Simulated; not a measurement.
# Structure of TaTe₄

TaTe₄, tetragonal, space group P4/mcc (No. 124), with a = 6.508 Å and c = 6.775 Å. The picture shows the structure after relaxing cell and atoms with PBEsol.

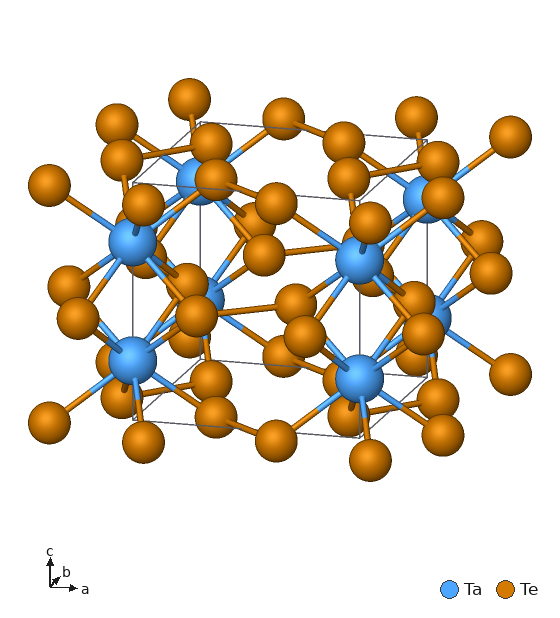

Thin lines mark the conventional cell. Atoms beyond the cell are drawn where they complete the neighbours of those inside.

**How many Te atoms surround each Ta, and how are they arranged?** Eight Te, at the corners of a square antiprism, 2.86 Å away.

**And seen from Te: to which atoms is it bound?** To two Ta and one Te.

Cost of the run (cell relaxation, PBEsol, TaTe4, 10 atoms, k-mesh 6×6×6, cutoff 420 eV): 86 s of wall time on 4 threads of Intel Xeon Platinum 8488C (Sapphire Rapids), shared host.
